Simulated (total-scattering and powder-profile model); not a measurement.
# Preferred orientation in the powder pattern of LiTi₂P₃O₁₂

LiTi₂P₃O₁₂ (space group P2₁/c, No. 14), a = 8.609 Å, b = 8.702 Å, c = 14.731 Å and β = 125.1° (computed by DFT). The lines were simulated for Cu Kα₁ radiation, once for crystallites that point in all directions alike and once for a sample with a preferred orientation. Lines that stand closer than their width are drawn as one, and each pattern is scaled to its own strongest.

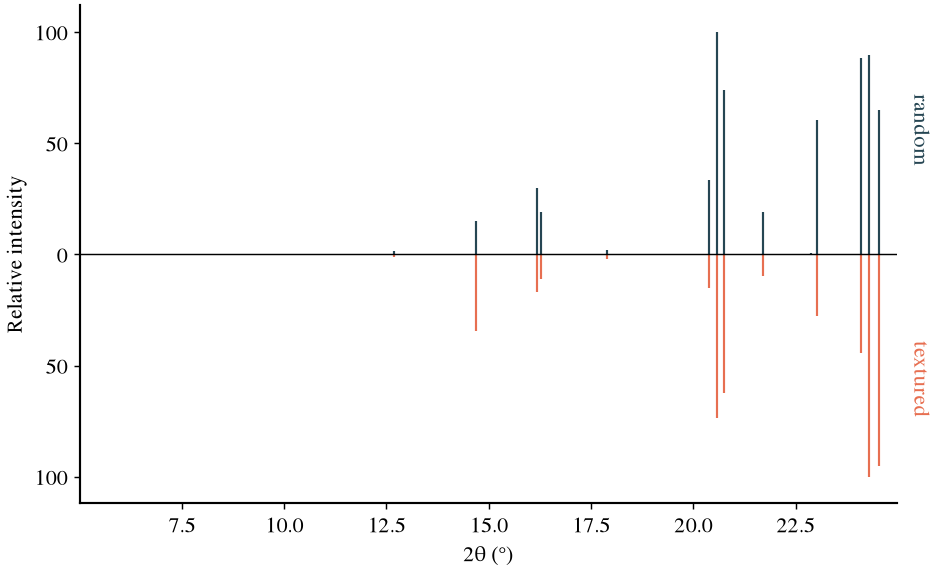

(122̄), (211̄) and (120) at 24.1° change most, from 88 % to 44 % of the strongest peak. The texture follows the March–Dollase function with parameter 0.7, under 1: crystallites lie mostly with (001) planes parallel to the sample's surface, as plates do, and reflections of planes near to them gain. The run says nothing on whether this crystal structure is the stable one.
